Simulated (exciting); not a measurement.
Consider RbBr, space group Pm-3m.

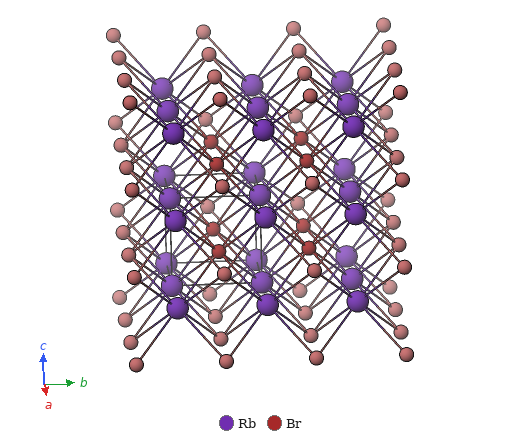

The structure (rubidium purple, bromine red). 2×2×2 cells are drawn. Some periodic images of atoms are drawn too.

```xyz
2
Lattice="4.1261 0.0000 0.0000 0.0000 4.1261 0.0000 0.0000 0.0000 4.1261" Properties=species:S:1:pos:R:3 pbc="T T T"
Rb    0.0000    0.0000    0.0000
Br    2.0630    2.0630    2.0630
```

Absorber: atom 2, with 8 Rb at 3.57 Å (cubic, site symmetry m-3m). Method: exciting, all-electron LAPW+lo, LDA, exchange and screened direct term (singlet BSE), 4×4×4 shifted k points, 31 conduction bands, |G+q| up to 3 bohr⁻¹, full RPA screening with nempty = 56, Lorentzian half width 1.26 eV.

Predict the Br K near-edge structure at this level.

Bound core exciton? Undecided on this mesh: the first bright state (over 5 % of the brightest) lies at -0.17 eV from the Kohn–Sham onset and at -0.70 eV from the lowest bare transition of its own mesh; weaker or dark states reach down to -0.82 eV. Maxima (height): 1.4 eV (1.00), 7.6 eV (0.37) and 15.9 eV (0.48).

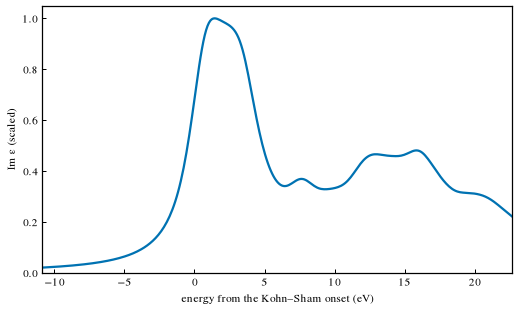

Energy from the Kohn–Sham onset, core level to the lowest empty state found on the meshes used; Im ε in relative units.

With 64 k points the binding energies are rough, and fine structure above the first lines is partly noise of the mesh. Exchange and the short-range direct term aren't converged in the kernel cutoff. The zero comes from the unshifted 4×4×4 ground-state mesh; it is exact only where the band minimum lies on that mesh. The structure is a Materials Project entry, computed there, and may be a hypothetical form.

Measured cost of this study's runs, whether or not they are used above (exciting, LDA, LAPW, RbBr, 2 atoms, k-mesh 4×4×4), all on 4 MPI ranks of Arm Neoverse V2, shared host:

| run | empty bands | runs | wall time |
| --- | --- | --- | --- |
| SCF | – | 2 | 16 to 20 s each |
| core-level BSE | 31 | 1 | 14 min |

Each time is that of one step. Some steps read the files of earlier runs, which need not all be listed here.

[Banner, clock and machine lines of the logs are left out without a mark of their own.]

[Logs are printed without paths, hosts, clocks, repeated set-up lines and the standing remarks that a program may print on its own settings, such as how far it seeks lower states.]

[Hosts, paths, dates, database ids (printed as entryN), source tags and the programs' standing remarks are cut or masked in the printed files.]
